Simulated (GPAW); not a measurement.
**Dielectric function and optical constants of BaF2 (Frankdicksonite)**

Wanted: where BaF2 (Frankdicksonite) starts to absorb, how strongly, and its refractive index.

Main program and level: GPAW 26.7.0; DFT, LDA, plane-wave PAW (GPAW data sets), scalar-relativistic, RPA, optical limit.

**1. Set-up**

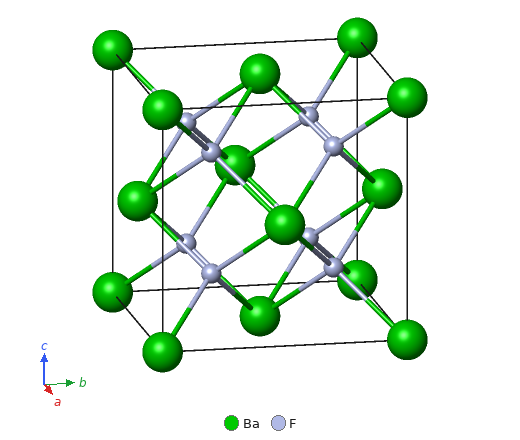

The cell as given, slightly off an axis (barium green, fluorine light blue). This picture shows the conventional cell, with its axes. Some periodic images of atoms are drawn too.

**2. Ground state**

The self-consistent density comes first; it also tells whether there is a gap, which decides the occupations and the need for a Drude term.

This step: DFT, LDA, plane-wave PAW (GPAW data sets), scalar-relativistic, ground state (GPAW 26.7.0).

Contents of gs.py:

```python
from ase import Atoms
from ase.dft.bandgap import bandgap
from gpaw import GPAW, PW, FermiDirac

atoms = Atoms(['Ba', 'F', 'F'],
              cell=[[0.000000000000, 3.100050000000, 3.100050000000],
                    [3.100050000000, 0.000000000000, 3.100050000000],
                    [3.100050000000, 3.100050000000, 0.000000000000]],
              scaled_positions=[[0.000000000000, 0.000000000000, 0.000000000000],
                                [0.750000000000, 0.750000000000, 0.750000000000],
                                [0.250000000000, 0.250000000000, 0.250000000000]],
              pbc=[True, True, True])
atoms.calc = GPAW(mode=PW(500), xc='LDA', kpts={'size': (6, 6, 6), 'gamma': True},
                  occupations=FermiDirac(0.05), maxiter=150, txt='gs.txt')
print('energy (eV)', atoms.get_potential_energy())
print('Fermi level (eV)', atoms.calc.get_fermi_level())
print('valence electrons', atoms.calc.get_number_of_electrons())
print('gap (eV)', bandgap(atoms.calc, output=None)[0])
print('direct gap (eV)', bandgap(atoms.calc, direct=True, output=None)[0])
atoms.calc.write('gs.gpw')
```

Started as:

```sh
$ OMP_NUM_THREADS=1 python gs.py
```

Numbers of over 12 decimals in the logs are rounded to 6 here.

Log:

```text
__  _  _
 | _ |_)|_||  |
 |__||  | ||/\| - 26.7.0

Versions:
  Python: 3.12.14
  ASE:    3.29.0
  Numpy:  2.5.5
  Scipy:  1.18.1
  Libxc:  7.0.0

Input parameters:
  mode=PW(ecut=500.0),
  kpts=MonkhorstPack(size=(6, 6, 6), gamma=True),
  maxiter=150,
  occupations=Occupations(name='fermi-dirac', width=0.05, fixmagmom=False),
  xc=XC(name='LDA')

Diagonalizing LCAO Hamiltonian
Converting LCAO to pw mode

                     F

            F

       Ba

Atoms  # Å, Bohr magnetons
|   | symbol |        x |        y |        z |    initial magnetic moments |
| 0 |     Ba | 0.000000 | 0.000000 | 0.000000 | ( 0.0000,  0.0000,  0.0000) |
| 1 |      F | 4.650075 | 4.650075 | 4.650075 | ( 0.0000,  0.0000,  0.0000) |
| 2 |      F | 1.550025 | 1.550025 | 1.550025 | ( 0.0000,  0.0000,  0.0000) |

Unit cell  # Å
| periodic |        x |        y |        z |  lengths |    angles |
|      yes | 0.000000 | 3.100050 | 3.100050 | 4.384133 | 60.000000 |
|      yes | 3.100050 | 0.000000 | 3.100050 | 4.384133 | 60.000000 |
|      yes | 3.100050 | 3.100050 | 0.000000 | 4.384133 | 60.000000 |

Number of symmetries: 48
Symmetry operations  # r_c * U_cc + t_c -> r_c
|    | kind |            matrix            |
|  0 |  σ   |  1, 0, 0,  1, 0,-1,  1,-1, 0 |
|  1 |  C2  |  1, 0, 0,  1,-1, 0,  1, 0,-1 |
|  2 |  E   |  1, 0, 0,  0, 1, 0,  0, 0, 1 |
|  3 |  σ   |  1, 0, 0,  0, 0, 1,  0, 1, 0 |
|  4 |  C4  |  1, 0,-1,  1, 0, 0,  1,-1, 0 |
|  5 |  S6  |  1, 0,-1,  1,-1, 0,  1, 0, 0 |
|  6 |  σ   |  1, 0,-1,  0, 1,-1,  0, 0,-1 |
|  7 |  C3  |  1, 0,-1,  0, 0,-1,  0, 1,-1 |
|  8 |  S6  |  1,-1, 0,  1, 0, 0,  1, 0,-1 |
|  9 |  C4  |  1,-1, 0,  1, 0,-1,  1, 0, 0 |
| 10 |  C3  |  1,-1, 0,  0,-1, 1,  0,-1, 0 |
| 11 |  σ   |  1,-1, 0,  0,-1, 0,  0,-1, 1 |
| 12 |  σ   |  0, 1, 0,  1, 0, 0,  0, 0, 1 |
| 13 |  C4  |  0, 1, 0,  0, 1,-1, -1, 1, 0 |
| 14 |  C3  |  0, 1, 0,  0, 0, 1,  1, 0, 0 |
| 15 |  S6  |  0, 1, 0, -1, 1, 0,  0, 1,-1 |
| 16 |  C2  |  0, 1,-1,  1, 0,-1,  0, 0,-1 |
| 17 |  σ   |  0, 1,-1,  0, 1, 0, -1, 1, 0 |
| 18 |  S4  |  0, 1,-1,  0, 0,-1,  1, 0,-1 |
| 19 |  C4  |  0, 1,-1, -1, 1, 0,  0, 1, 0 |
| 20 |  C3  |  0, 0, 1,  1, 0, 0,  0, 1, 0 |
| 21 |  σ   |  0, 0, 1,  0, 1, 0,  1, 0, 0 |
| 22 |  S6  |  0, 0, 1,  0,-1, 1, -1, 0, 1 |
| 23 |  C4  |  0, 0, 1, -1, 0, 1,  0,-1, 1 |
| 24 |  S4  |  0, 0,-1,  1, 0,-1,  0, 1,-1 |
| 25 |  C3  |  0, 0,-1,  0, 1,-1,  1, 0,-1 |
| 26 |  C2  |  0, 0,-1,  0,-1, 0, -1, 0, 0 |
| 27 |  S6  |  0, 0,-1, -1, 0, 0,  0,-1, 0 |
| 28 |  S4  |  0,-1, 1,  1,-1, 0,  0,-1, 0 |
| 29 |  C4  |  0,-1, 1,  0, 0, 1, -1, 0, 1 |
| 30 |  C2  |  0,-1, 1,  0,-1, 0,  1,-1, 0 |
| 31 |  σ   |  0,-1, 1, -1, 0, 1,  0, 0, 1 |
| 32 |  C3  |  0,-1, 0,  1,-1, 0,  0,-1, 1 |
| 33 |  S6  |  0,-1, 0,  0, 0,-1, -1, 0, 0 |
| 34 |  S4  |  0,-1, 0,  0,-1, 1,  1,-1, 0 |
| 35 |  C2  |  0,-1, 0, -1, 0, 0,  0, 0,-1 |
| 36 |  C2  | -1, 1, 0,  0, 1, 0,  0, 1,-1 |
| 37 |  S6  | -1, 1, 0,  0, 1,-1,  0, 1, 0 |
| 38 |  S4  | -1, 1, 0, -1, 0, 1, -1, 0, 0 |
| 39 |  C3  | -1, 1, 0, -1, 0, 0, -1, 0, 1 |
| 40 |  S6  | -1, 0, 1,  0, 0, 1,  0,-1, 1 |
| 41 |  C2  | -1, 0, 1,  0,-1, 1,  0, 0, 1 |
| 42 |  C3  | -1, 0, 1, -1, 1, 0, -1, 0, 0 |
| 43 |  S4  | -1, 0, 1, -1, 0, 0, -1, 1, 0 |
| 44 |  C2  | -1, 0, 0,  0, 0,-1,  0,-1, 0 |
| 45 |  i   | -1, 0, 0,  0,-1, 0,  0, 0,-1 |
| 46 |  σ   | -1, 0, 0, -1, 1, 0, -1, 0, 1 |
| 47 |  C2  | -1, 0, 0, -1, 0, 1, -1, 1, 0 |

BZ-sampling:
  Number of BZ points: 216
  Number of IBZ points: 16

  Monkhorst-Pack size: [6, 6, 6]
  Monkhorst-Pack shift: [0.083333, 0.083333, 0.083333]

K-points  # in reciprocal-cell coordinates
|     |                                coordinates |     weight |
|   0 | (  0.00000000,   0.00000000,   0.00000000) | 0.00462963 |
|   1 | (  0.16666667,   0.16666667,   0.00000000) | 0.02777778 |
|   2 | (  0.16666667,   0.16666667,   0.16666667) | 0.03703704 |
|   3 | (  0.33333333,   0.16666667,   0.16666667) | 0.05555556 |
|   4 | (  0.33333333,   0.33333333,  -0.33333333) | 0.05555556 |
|   5 | (  0.33333333,   0.33333333,   0.00000000) | 0.02777778 |
|   6 | (  0.33333333,   0.33333333,   0.16666667) | 0.11111111 |
|   7 | (  0.33333333,   0.33333333,   0.33333333) | 0.03703704 |
|   8 | (  0.50000000,   0.33333333,  -0.33333333) | 0.11111111 |
|   9 | (  0.50000000,   0.33333333,  -0.16666667) | 0.05555556 |
| ... |                                            |            |
|  15 | (  0.50000000,   0.50000000,   0.50000000) | 0.01851852 |

Plane wave coefficients: 1527
Cutoff: 500.0 eV

Spin-components: 1 (collinear spins)
Bands:           13
Projectors:      16
Spin-degeneracy: 2
Datatype:        complex128

Parallelization:
  kpt:    1
  domain: 1
  band:   1

Density:
  Valence electrons: 24.0
  Components: 1
  Grid points: [24 24 24]
  Charge: 0.0  # |e|

Potential:
  Grid points: [24 24 24]

species:
  Ba:
    name:    Barium
    id:
    Z:       56.0
    valence: 10
    core:    46
    charge:  0.0  # [|e|]
    compensation charges:
      type: gauss
      rc: 0.37  # [Å]
      lmax: 2
    cutoffs:
      filter: 2.06  # [Å]
      core: 2.33  # [Å]
    projectors
    | kind |    occ | energy [eV] | rcut [Å] |
    |   5s |  2.000 |     -33.774 |    1.164 |
    |   6s |  2.000 |      -3.346 |    1.164 |
    |   5p |  6.000 |     -18.813 |    1.164 |
    |    p |        |       0.000 |    1.164 |
    |    d |        |       0.000 |    1.164 |
    |    d |        |      27.211 |    1.164 |

    Using partial waves for Ba as LCAO basis

  F:
    name:    Fluorine
    id:
    Z:       9.0
    valence: 7
    core:    2
    charge:  0.0  # [|e|]
    compensation charges:
      type: gauss
      rc: 0.20  # [Å]
      lmax: 2
    cutoffs:
      filter: 1.14  # [Å]
      core: 0.74  # [Å]
    projectors
    | kind |    occ | energy [eV] | rcut [Å] |
    |   2s |  2.000 |     -29.647 |    0.635 |
    |   2p |  5.000 |     -11.293 |    0.635 |
    |    s |        |      -2.435 |    0.635 |
    |    p |        |      15.918 |    0.635 |
    |    d |        |       0.000 |    0.635 |

    Using partial waves for F as LCAO basis

Reference energy: -226505.691137  # eV

eigensolver:
  PPCG
  Converge bands: occupied
  niter=2

density mixing:
  MSR1-Mixer
  Pratt-step length: 0.05
  Maximum mixing coefficient: 0.75
  Old densities: 10
  SVD Regularization: 0.005
  Good broyden scale: 1.0
  Trust region scale: 1.0
  Backstep threshold: 4.0
  History deletion threshold: 6.0
  Fourier metric: weight=20.0, sigma=0.015

occupation numbers:
  Fermi-Dirac:
    width: 0.0500  # eV

poisson solver:
  ecut: 4000.0  # eV

xc functional:
  name: None

convergence criteria:
- Maximum [total energy] change in last 3 cyles: 0.0005 eV / valence electron
- Maximum integral of absolute [dens]ity change: 0.0001 electrons / valence electron
- Maximum integral of absolute [eigenst]ate change: 4e-08 eV^2 / valence electron
maximum number of iterations: 150

SCF iterations
|iter     |      energy | eigst |  dens |
|iter:   1||  -19.208281 | -0.31 |       |
|iter:   2||  -18.988753 | -1.77 | -1.13 |
|iter:   3||  -18.324771 | -0.50 | -1.17 |
|iter:   4||  -18.310833 | -2.61 | -1.53 |
|iter:   5||  -18.309091 | -3.28 | -1.84 |
|iter:   6||  -18.309219c| -4.72 | -2.79 |
|iter:   7||  -18.309227c| -5.96 | -3.30 |
|iter:   8||  -18.309228c| -7.24 | -4.11c|
|iter:   9||  -18.309228c| -7.88c| -5.02c|

Converged in 9 steps
SCF loop duration: 6.177 s (0.686 s/step)
Energy contributions relative to reference atoms: (reference = -226505.691137)

Energy contributions:
  Kinetic:          15.140463
  Coulomb:         -14.958832
  Zero:              0.397753
  External:          0.000000
  Xc:              -18.888612
  Entropy:          -0.000000
  Spinorbit:         0.000000
  ----------------------------
  Free energy:     -18.309228
  Extrapolated:    -18.309228

dipole moment: (-37.407402, -37.407402, -37.407402)  # |e|*Ang

Fermi level: 3.683
Eigenvalues  # (at kpt = [0.000, 0.000, 0.000])
| band index |      eig [eV] | occ [0-2] |
|          0 |       -21.534 |     2.000 |
|        ... |               |           |
|          4 |        -6.362 |     2.000 |
|          5 |        -6.362 |     2.000 |
|          6 |        -0.117 |     2.000 |
|          7 |        -0.117 |     2.000 |
|          8 |        -0.117 |     2.000 |
|          9 |         1.332 |     2.000 |
|         10 |         1.332 |     2.000 |
|         11 |         1.332 |     2.000 |
|         12 |         7.823 |     0.000 |

Gap: 6.420 eV
Transition (v -> c):
  (s=0, k=3, n=11, [0.33, 0.17, 0.17]) -> (s=0, k=0, n=12, [0.00, 0.00, 0.00])
Direct/indirect transitions are different
Direct gap: 6.491 eV
Transition at: (s=0, k=0, n=11, [0.00, 0.00, 0.00])

--- standard output ---
energy (eV) -18.309228
Fermi level (eV) 3.682884
valence electrons 24.0
gap (eV) 6.420405
direct gap (eV) 6.490908
```

The job ended after 8 s (1 thread of Arm Neoverse V1, shared host; peak memory 0.14 GiB).

This step gave:

```
energy                 : -18.31 eV
Fermi energy           : 3.683 eV
gap on the k-mesh      : 6.420 eV
direct gap on the mesh : 6.491 eV
electrons              : 24
```

There is a gap, 6.42 eV on this mesh (points off the mesh can give less), so no carriers' term is needed.

**3. Bands for the response**

The response needs many more empty bands than the density does.

This step: DFT, LDA, plane-wave PAW (GPAW data sets), scalar-relativistic, bands at fixed density (GPAW 26.7.0).

Contents of nscf.py:

```python
from ase.dft.bandgap import bandgap
from gpaw import GPAW, FermiDirac

calc = GPAW('gs.gpw').fixed_density(kpts={'size': (8, 8, 8), 'gamma': True}, nbands=47, convergence={'bands': 41},
                                    occupations=FermiDirac(0.001), txt='nscf.txt')
print('gap (eV)', bandgap(calc, output=None)[0])
print('direct gap (eV)', bandgap(calc, direct=True, output=None)[0])
print('top band over the Fermi level (eV)', min(calc.get_eigenvalues(kpt=k)[40] for k in range(len(calc.get_ibz_k_points()))) - calc.get_fermi_level())
calc.write('full.gpw', mode='all')
```

Started as:

```sh
$ OMP_NUM_THREADS=1 python nscf.py
```

Log:

```text
Diagonalizing LCAO Hamiltonian
Converting LCAO to pw mode
convergence criteria:
- Maximum integral of absolute [eigenst]ate change: 4e-08 eV^2 / valence electron
maximum number of iterations: 150

SCF iterations
|iter     |      energy | eigst |  dens |
|iter:   1||             | +3.54 |       |
|iter:   2||             | +2.24 |       |
|iter:   3||             | +1.32 |       |
|iter:   4||             | +0.27 |       |
|iter:   5||             | -0.77 |       |
|iter:   6||             | -1.65 |       |
|iter:   7||             | -2.51 |       |
|iter:   8||             | -3.40 |       |
|iter:   9||             | -4.27 |       |
|iter:  10||             | -5.15 |       |
|iter:  11||             | -5.97 |       |
|iter:  12||             | -6.78 |       |
|iter:  13||             | -7.37 |       |
|iter:  14||             | -7.86c|       |
SCF steps: 14
  __  _  _
 | _ |_)|_||  |
 |__||  | ||/\| - 26.7.0

Versions:
  Python: 3.12.14
  ASE:    3.29.0
  Numpy:  2.5.5
  Scipy:  1.18.1
  Libxc:  7.0.0

Input parameters:
  mode=PW(ecut=500.0),
  convergence={'bands': 41},
  gpts=array([24, 24, 24]),
  kpts=MonkhorstPack(size=(8, 8, 8), gamma=True),
  maxiter=150,
  nbands=47,
  occupations=Occupations(name='fermi-dirac', width=0.001, fixmagmom=False),
  parallel={},
  xc=XC(name='LDA')

--- standard output ---
gap (eV) 6.404420
direct gap (eV) 6.490908
top band over the Fermi level (eV) 31.780598
```

Elapsed: 58 s, on 1 thread; peak memory 0.19 GiB.

Read-outs, printed or worked out from the files:

```
gap on the k-mesh : 6.404 eV
```

**4. Dielectric function, RPA**

Local fields let the induced charge screen the field inside the cell, which as a rule lowers ε, most along directions where the density is uneven.

This step: DFT, LDA, plane-wave PAW (GPAW data sets), scalar-relativistic, RPA, optical limit (GPAW 26.7.0).

Contents of df.py:

```python
from gpaw.response.df import DielectricFunction

df = DielectricFunction('full.gpw', frequencies={'type': 'nonlinear', 'domega0': 0.03, 'omega2': 8},
                        ecut=50,
                        eta=0.15,
                        nbands=41,
                        txt='df.txt')
for direction in ['x', 'z']:
    df.get_dielectric_function(xc='RPA', direction=direction, filename=f'df_{direction}.csv')
```

Started as:

```sh
$ OMP_NUM_THREADS=1 python df.py
```

Log:

```text
Using integrator: PointIntegrator
NonLinearFrequencyDescriptor(from 0.000 to 59.487 eV, 487 points)
Nonperiodic BCs:  [False False False]
Using integrator: PointIntegrator
NonLinearFrequencyDescriptor(from 0.000 to 59.487 eV, 487 points)
Nonperiodic BCs:  [False False False]

Calculating chi0 body with:
    Ground state adapter containing:
    Number of spins: 1
    Number of kpoints: 512
    Number of irreducible kpoints: 29
    Number of completely occupied states: 12
    Number of partially occupied states: 12

    Linear response parametrization:
    q_c: [0.0, 0.0, 0.0]
    Number of frequency points: 487
    Planewave cutoff: 50.0
    Number of bands: 41
    Number of planewaves: 59
    Broadening (eta): 0.15

Integrating chi0 body.

Symmetries of q_c:
    Direct symmetries (Uq -> q): 48
    Indirect symmetries (TUq -> q): 0
In total 48 allowed symmetries.

29 groups of equivalent kpoints. 94.3359375% reduction.

Integral kind: spectral function

Calculating chi0 optical extensions with:
    Ground state adapter containing:
    Number of spins: 1
    Number of kpoints: 512
    Number of irreducible kpoints: 29
    Number of completely occupied states: 12
    Number of partially occupied states: 12

    Linear response parametrization:
    Number of frequency points: 487
    Planewave cutoff: 50.0
    Number of bands: 41
    Number of planewaves: 59
    Broadening (eta): 0.15
Integrating chi0 head and wings.

Symmetries of q_c:
    Direct symmetries (Uq -> q): 48
    Indirect symmetries (TUq -> q): 0
In total 48 allowed symmetries.

29 groups of equivalent kpoints. 94.3359375% reduction.

Integral kind: spectral function wings
```

Run time: 11 s. Hardware: 1 thread; peak memory 0.3 GiB.

Read-outs, printed or worked out from the files:

```
electronic dielectric constant ε∞, mean over x, y and z (by symmetry where fewer were run) : 2.300
main peak of Im epsilon, first axis                                                        : 9.684 eV
```

The Im ε, E ∥ x or z has structure finer than the step of the table below, so its rows give means over 1 eV, whole bins alone (the curve runs from 0 to 14.0 eV). Peaks (eV: height): 9.7: 3.95, 11.9: 2.35.

Values under the direct gap are tails of Lorentzian lines. The Im ε, E ∥ x or z by photon energy; means over each step:

| photon energy (eV) | Im ε, E ∥ x or z |
| --- | --- |
| 1 | 0.00283 |
| 2 | 0.00605 |
| 3 | 0.0102 |
| 4 | 0.0164 |
| 5 | 0.0279 |
| 6 | 0.0703 |
| 7 | 0.404 |
| 8 | 0.944 |
| 9 | 2.02 |
| 10 | 3.28 |
| 11 | 1.97 |
| 12 | 1.88 |
| 13 | 0.798 |

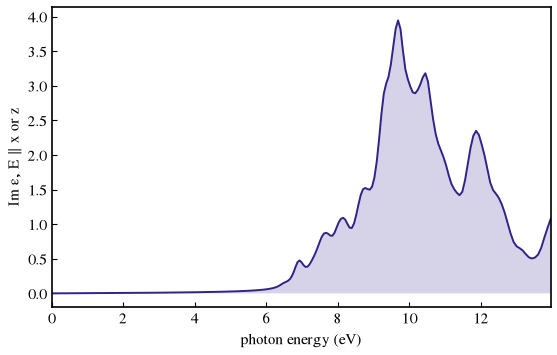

Im ε, E ∥ x or z against photon energy.

The Re ε, E ∥ x or z by photon energy:

| photon energy (eV) | Re ε, E ∥ x or z |
| --- | --- |
| 0 | 2.30 |
| 1 | 2.31 |
| 2 | 2.34 |
| 3 | 2.39 |
| 4 | 2.48 |
| 5 | 2.62 |
| 6 | 2.88 |
| 7 | 3.18 |
| 8 | 3.47 |
| 9 | 4.01 |
| 10 | 1.70 |
| 11 | 0.708 |
| 12 | 0.623 |
| 13 | 0.625 |

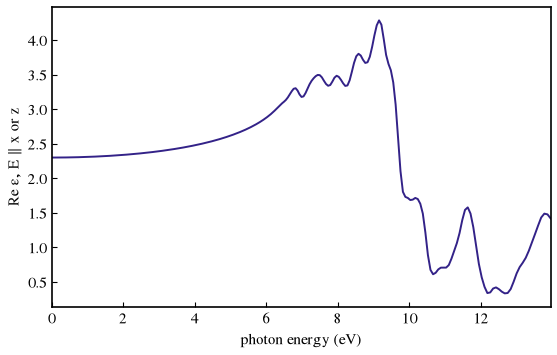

Re ε, E ∥ x or z, plotted against photon energy.

The Im ε, E ∥ x or z has structure finer than the step of the table below, so its rows give means over 0.5 eV, whole bins alone (the curve runs from 0 to 14.0 eV). Peaks (eV: height): without local fields 9.68: 4.35, 11.87: 2.57; with local fields 9.68: 3.95, 11.87: 2.35.

Values under the direct gap are tails of Lorentzian lines. The Im ε, E ∥ x or z by photon energy; means over each step:

| photon energy (eV) | without local fields | with local fields |
| --- | --- | --- |
| 0.5 | 0.00162 | 0.00139 |
| 1.0 | 0.00328 | 0.00282 |
| 1.5 | 0.00505 | 0.00435 |
| 2.0 | 0.00698 | 0.00602 |
| 2.5 | 0.00917 | 0.00792 |
| 3.0 | 0.0117 | 0.0101 |
| 3.5 | 0.0148 | 0.0128 |
| 4.0 | 0.0187 | 0.0163 |
| 4.5 | 0.0238 | 0.0208 |
| 5.0 | 0.0312 | 0.0274 |
| 5.5 | 0.0429 | 0.0380 |
| 6.0 | 0.0681 | 0.0611 |
| 6.5 | 0.175 | 0.160 |
| 7.0 | 0.446 | 0.411 |
| 7.5 | 0.786 | 0.718 |
| 8.0 | 1.07 | 0.969 |
| 8.5 | 1.36 | 1.18 |
| 9.0 | 1.98 | 1.83 |
| 9.5 | 3.69 | 3.40 |
| 10.0 | 3.49 | 3.14 |
| 10.5 | 3.20 | 2.88 |
| 11.0 | 2.07 | 1.88 |
| 11.5 | 1.88 | 1.66 |
| 12.0 | 2.23 | 2.10 |
| 12.5 | 1.39 | 1.35 |
| 13.0 | 0.765 | 0.725 |
| 13.5 | 0.618 | 0.568 |

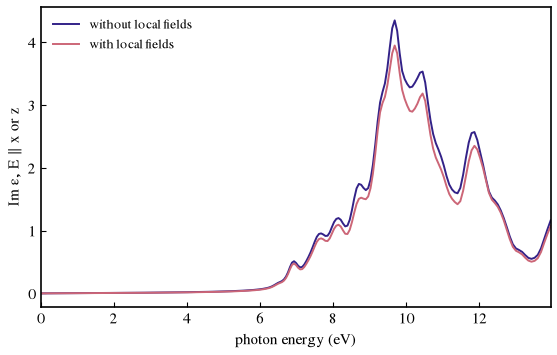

Im ε, E ∥ x or z, plotted against photon energy.

Table of refractive index n and extinction k by photon energy:

| photon energy (eV) | n | k |
| --- | --- | --- |
| 0 | 1.52 | 0 |
| 1 | 1.52 | 9.3e-4 |
| 2 | 1.53 | 0.00196 |
| 3 | 1.55 | 0.00327 |
| 4 | 1.57 | 0.00515 |
| 5 | 1.62 | 0.00841 |
| 6 | 1.70 | 0.0173 |
| 7 | 1.79 | 0.123 |
| 8 | 1.88 | 0.264 |
| 9 | 2.04 | 0.398 |
| 10 | 1.61 | 0.942 |
| 11 | 1.17 | 0.811 |
| 12 | 1.20 | 0.910 |
| 13 | 0.880 | 0.386 |

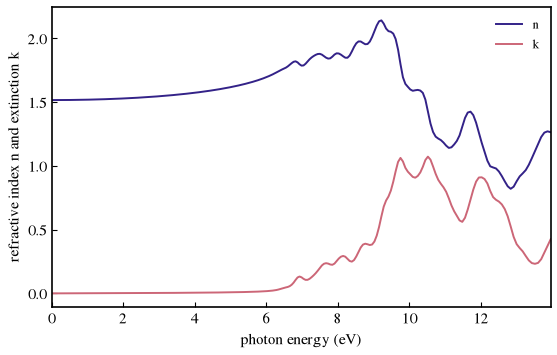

Refractive index n and extinction k, plotted against photon energy.

The loss function −Im 1/ε at q → 0, E ∥ x or z has structure finer than the step of the table below, so its rows give means over 1 eV, whole bins alone (the curve runs from 0 to 14.0 eV). Peaks (eV: height): 11.2: 0.494, 12.8: 0.957.

Values under the direct gap are tails of Lorentzian lines. Loss function −Im 1/ε at q → 0, E ∥ x or z against energy loss; means over each step:

| energy loss (eV) | loss function −Im 1/ε at q → 0, E ∥ x or z |
| --- | --- |
| 1 | 5.3e-4 |
| 2 | 0.00110 |
| 3 | 0.00178 |
| 4 | 0.00266 |
| 5 | 0.00403 |
| 6 | 0.00815 |
| 7 | 0.0359 |
| 8 | 0.0743 |
| 9 | 0.100 |
| 10 | 0.230 |
| 11 | 0.422 |
| 12 | 0.455 |
| 13 | 0.688 |

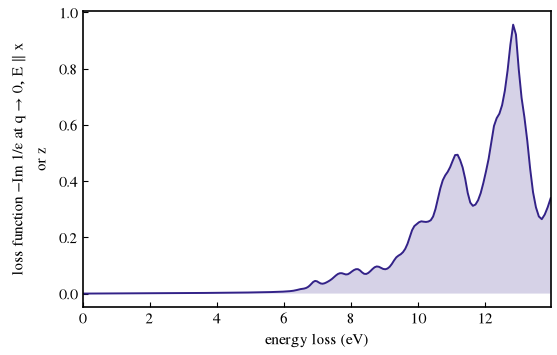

Loss function −Im 1/ε at q → 0, E ∥ x or z, plotted against energy loss.

At chosen wavelengths:

| wavelength (nm) | n | k | R (%) | 1/α |
| --- | --- | --- | --- | --- |
| 800 | 1.52 | 0.001 | 4.3 | 43 µm |
| 633 | 1.53 | 0.002 | 4.4 | 26 µm |
| 532 | 1.53 | 0.002 | 4.4 | 18 µm |
| 365 | 1.56 | 0.004 | 4.7 | 7.4 µm |
| 308 | 1.57 | 0.005 | 5.0 | 4.7 µm |
| 248 | 1.62 | 0.008 | 5.6 | 2.3 µm |
| 193 | 1.75 | 0.038 | 7.5 | 409 nm |

Below the direct gap, k and the depth come from the tails of the Lorentzian lines, not from transitions.

Rows near the edge hang on the gap, which this functional as a rule makes too small, and phonon-assisted absorption is left out.

**5. Summary of results**

```
electronic dielectric constant ε∞, mean over x, y and z (by symmetry where fewer were run) (RPA) : 2.30
main peak of Im epsilon, first axis                                                              : 9.68 eV
```

What this shows: At this level (LDA, RPA) BaF2 has ε∞ = 2.30 and n = 1.52 at 1550 nm, and Im ε peaks at 9.7 eV. On the mesh the gap is 6.40 eV and the least direct gap 6.49 eV, so on this mesh the band edges lie at different points. Local fields change the static value along x from 2.52 to 2.30 (-9 %). Distinct maxima of Im ε, read by a parabola through the highest points, lie at 9.68 eV (3.9), 10.44 eV (3.2) and 11.87 eV (2.3). Excitons and phonon-assisted transitions are missing; LDA gaps are as a rule too small, which pulls the onset down and ε∞ up. Spin-orbit coupling is left out although heavy atoms are present. The sum runs over mesh points, so small or evenly spaced maxima can still be ripples of the mesh. In this version of GPAW the matrix elements of the optical limit are incomplete, which can lower ε − 1 by up to a tenth where first-row anions or d states rule, and shift it by more in d metals.

[Machine, clock and banner lines and Python warnings are left out of the logs.]

[Logs are printed without paths, hosts, clocks, repeated set-up lines and the standing remarks that a program may print on its own settings, such as how far it seeks lower states.]

[Hosts, paths, dates, database ids (printed as entryN), source tags and the programs' standing remarks are cut or masked in the printed files.]
